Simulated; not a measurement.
## AlC₃₂F₂: geometry relaxation (part 1 of 6)

The run: geometry relaxation of AlC₃₂F₂ (slab, 35 atoms in the cell). Method and program: DFT PBE+D3(BJ), scalar-relativistic, plane waves, PAW, spin-polarised.

The structure derives from an entry of the Crystallography Open Database. The input holds or restrains some coordinates. Forces given for the steps count only the free coordinates. It belongs to a series of runs on one base structure; here: AlF2 put at a top C site.

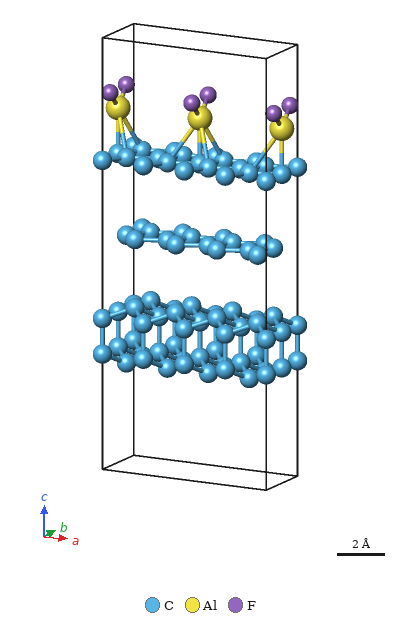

*The starting structure (ball-and-stick view of the 2 × 1 repeat of the cell, with the vacuum cut short, seen slightly off an axis). An atom can appear more than once, as a periodic image.*

**Key numbers**

```json
{"quantity": "outcome", "value": "converged under the restraints of the input"}
{"quantity": "electrons treated", "value": "145"}
{"quantity": "free energy", "value": "−10172.7317 eV"}
{"quantity": "work function, top face", "value": "5.07 eV"}
{"quantity": "work function, bottom face", "value": "5.19 eV"}
{"quantity": "Fermi energy", "value": "1.575 eV"}
{"quantity": "gap on the k-point mesh", "value": "none (metallic)"}
{"quantity": "net moment of the cell", "value": "−0.06 μB"}
{"quantity": "integrated absolute moment", "value": "5.48 μB"}
{"quantity": "final volume", "value": "580.78 Å³"}
{"quantity": "work function (upper face)", "value": "5.07 eV"}
{"quantity": "largest force (length of the vector) at the end, held atoms and coordinates included", "value": "5.979 eV/Å"}
{"quantity": "hardware", "value": "4 threads of Intel Xeon (Sapphire Rapids), 32 GiB of memory available, shared host"}
{"quantity": "wall time", "value": "14 min (CPU time 56 min)"}
{"quantity": "peak memory", "value": "2.8 GiB"}
```

The program warns: the exchange-correlation potential is rough where the density is thin.

**Input file**
```yaml
crystal:
  lattice:
    - [5.0301999808, 0.0, 0.0]
    - [-2.5150999904, 4.3562809695, 0.0]
    - [0.0, 0.0, 26.5041042643]
  atoms:
    - { symbol: C, position: [0.6666666667, 0.3333333333, 0.3207050468] }
    - { symbol: C, position: [0.6666666667, 0.8333333333, 0.3207050468] }
    - { symbol: C, position: [0.1666666667, 0.3333333333, 0.3207050468] }
    - { symbol: C, position: [0.1666666667, 0.8333333333, 0.3207050468] }
    - { symbol: C, position: [0.5, 0.5, 0.3400753538] }
    - { symbol: C, position: [0.5, 0.0, 0.3400753538] }
    - { symbol: C, position: [0.0, 0.5, 0.3400753538] }
    - { symbol: C, position: [0.0, 0.0, 0.3400753538] }
    - { symbol: C, position: [0.0, 0.5, 0.3981862748] }
    - { symbol: C, position: [0.0, 0.0, 0.3981862748] }
    - { symbol: C, position: [0.5, 0.5, 0.3981862748] }
    - { symbol: C, position: [0.5, 0.0, 0.3981862748] }
    - { symbol: C, position: [0.8333333333, 0.6666666667, 0.4175565818] }
    - { symbol: C, position: [0.8333333333, 0.1666666667, 0.4175565818] }
    - { symbol: C, position: [0.3333333333, 0.6666666667, 0.4175565818] }
    - { symbol: C, position: [0.3333333333, 0.1666666667, 0.4175565818] }
    - { symbol: C, position: [0.3333333333, 0.6666666667, 0.5292365263] }
    - { symbol: C, position: [0.3333333333, 0.1666666667, 0.5292365263] }
    - { symbol: C, position: [0.8333333333, 0.6666666667, 0.5292365263] }
    - { symbol: C, position: [0.8333333333, 0.1666666667, 0.5292365263] }
    - { symbol: C, position: [0.1666666667, 0.8333333333, 0.5296069021] }
    - { symbol: C, position: [0.1666666667, 0.3333333333, 0.5296069021] }
    - { symbol: C, position: [0.6666666667, 0.8333333333, 0.5296069021] }
    - { symbol: C, position: [0.6666666667, 0.3333333333, 0.5296069021] }
    - { symbol: C, position: [0.6666666667, 0.8333333333, 0.6566780704] }
    - { symbol: C, position: [0.6666666667, 0.3333333333, 0.6566780704] }
    - { symbol: C, position: [0.1666666667, 0.8333333333, 0.6566780704] }
    - { symbol: C, position: [0.1666666667, 0.3333333333, 0.6566780704] }
    - { symbol: C, position: [0.5, 0.0, 0.6567164146] }
    - { symbol: C, position: [0.5, 0.5, 0.6567164146] }
    - { symbol: C, position: [0.0, 0.0, 0.6567164146] }
    - { symbol: C, position: [0.0, 0.5, 0.6567164146] }
    - { symbol: Al, position: [0.0, 0.5, 0.7314218255], spin: 1.0 }
    - { symbol: F, position: [-0.0080309558, 0.7816941199, 0.7627377301] }
    - { symbol: F, position: [0.0080309558, 0.2183058801, 0.7627377301] }
basis:
  ecutwfc: 420
kpoints:
  mp_grid: { grid: [6, 6, 1] }
hamiltonian:
  xc: pbe
  dispersion: d3bj
scf:
  occupations: { method: gaussian, width: 0.05 }
output:
  forces: true
  eigenvalues: true
  populations: true
  write_density: true
  write_potential: true
  elf: true
  volumetric_format: npy
magnetization:
  spin_polarized: true
relax:
  adjacent_minimum: "off"
  f_tol: 0.03
  max_steps: 70
  constraints: [{ sites: [0, 1, 2, 3, 4, 5, 6, 7, 8, 9, 10, 11, 12, 13, 14, 15] }]
efield:
  axis: 3
  dipole_correction: true
  ramp_width: 0.04
```

Command:
```bash
dft run input.yaml --threads 4 --pin off --max-ram 10240MiB --backend cpu --events-out ev --progress --plain --runs-dir out
```

**Log**
```
Engine: dft, x86_64-unknown-linux-gnu
Pseudopotentials: kind: paw
Pseudopotential: C, paw, valence charge 4, recommended cutoff 420 eV (normal), C.paw
Pseudopotential: Al, paw, valence charge 3, recommended cutoff 420 eV (normal), Al.paw
Pseudopotential: F, paw, valence charge 7, recommended cutoff 420 eV (normal), F.paw
Functional definition: PBE
  parameter kappa = 0.804
  parameter beta = 0.06672455060314922
  exchange = pbe_x(kappa = kappa, mu = beta*pi^2/3)
  correlation = pbe_c(beta = beta)
Crystal: 35 atoms, lattice volume = 580.783 Å³
Basis set: ecut = 420 eV, 11495 PW (Γ), exchange–correlation on 72×72×360 points (8 copies of the dense FFT grid, shifted against one another)
Bands: 108, of which v1, the nominal top of the filled ones, is band 73 counted from 1 (72 counted from 0)
Symmetry: 1 space group operations
k-points: 20 of 36 (time reversal used)
Non-local potential: C, projectors of the file, l = 0: 2, l = 1: 2, l = 2: 1
Non-local potential: Al, projectors of the file, l = 0: 2, l = 1: 2, l = 2: 1
Non-local potential: F, projectors of the file, l = 0: 2, l = 1: 2, l = 2: 1
PAW form: soft (Blöchl's): semilocal exchange-correlation on the pseudo side does not see the compensation charge
PAW one-centre angular grid: C, 110 points (default); XC on 64 Gauss nodes
PAW one-centre angular grid: Al, 110 points (default); XC on 64 Gauss nodes
PAW one-centre angular grid: F, 110 points (default); XC on 64 Gauss nodes
Starting moments: Σ|m| = 1 μB on 1 of 35 sites
Initial wavefunctions: pseudopotential atomic-orbital guess
Functional: x = pbe(κ = 0.804, μ = 0.2195149727645171), c = pbe(β = 0.06672455060314922)
```
